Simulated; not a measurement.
The site moment computed for Ca2CuO3, space group Immm.

Method: PBEsol with U = 6 eV on Cu d; plane-wave spin-polarised DFT, collinear, default PAW files, self-consistent single point. Run with cutoff 420 eV, 10×10×5 k-mesh, Fermi-Dirac occupations, smearing width 0.02 eV, initial order antiferro q=(0,0,1/2) +-, supercell matrix ([1, 0, 0], [0, 1, 0], [0, 0, 2]), start orbitals atoms, starting moments 0 0 0 0 1 -1 0 0 0 0 0 0 μB. Functional: PBEsol with U = 6 eV on Cu d. The state is antiferromagnetic and need not be the lowest. Moments collapse or turn in other orders of this system. The cell is a database entry; whether it is the phase that this substance takes at low temperature was not checked, so the results belong to this structure alone.

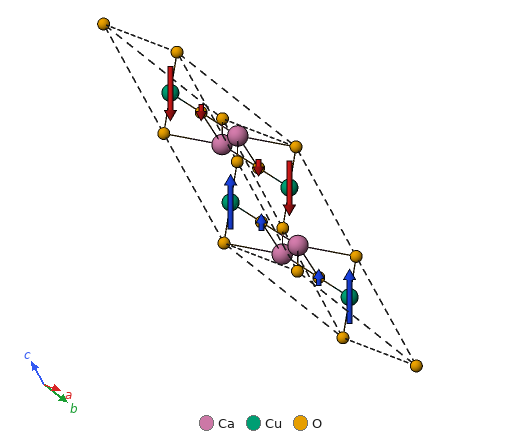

Site moment as arrows, the longest 0.451 μB. Up and down stand for the sign. Arrows give size and sign along the axis of quantisation, drawn up and down the page. Each arrow also spans its atom, so small moments look longer than they are. The two directions have two colours. Bonds to atoms that aren't drawn are left out. Some periodic images of atoms are drawn too.

Question: Describe the result.

Opposed moments of equal size cancel, so the cell has no net moment. Symmetry leaves 4 kinds of site among the 12 atoms, and equivalent atoms carry values of equal size. Of the site moment by atom, the largest in size is 0.451 μB, on Cu5.

Site moment by atom:

```csv
atom,site moment (μB)
Ca1,0.004
Ca2,-0.004
Ca3,0.004
Ca4,-0.004
Cu5,0.451
Cu6,-0.451
O7,0.079
O8,-0.079
O9,0.079
O10,-0.079
O11,0.000
O12,0.000
```

Cost of the run (SCF, PBEsol+U, spin-polarised, Ca2CuO3, 12 atoms, k-mesh 10×10×5, cutoff 420 eV): 27 s of wall time on 8 threads of Arm Neoverse V2, shared host.

[Logs and program files are shortened in this print: banners, set-up blocks, solver, clock and traceback lines can be left out without a mark of their own.]

[Logs are printed without paths, hosts, clocks, repeated set-up lines and the standing remarks that a program may print on its own settings, such as how far it seeks lower states.]

[Hosts, paths, dates, database ids (printed as entryN), source tags and the programs' standing remarks are cut or masked in the printed files.]

[Where a cell is said to come from a database of computed structures, the database is the Materials Project.]
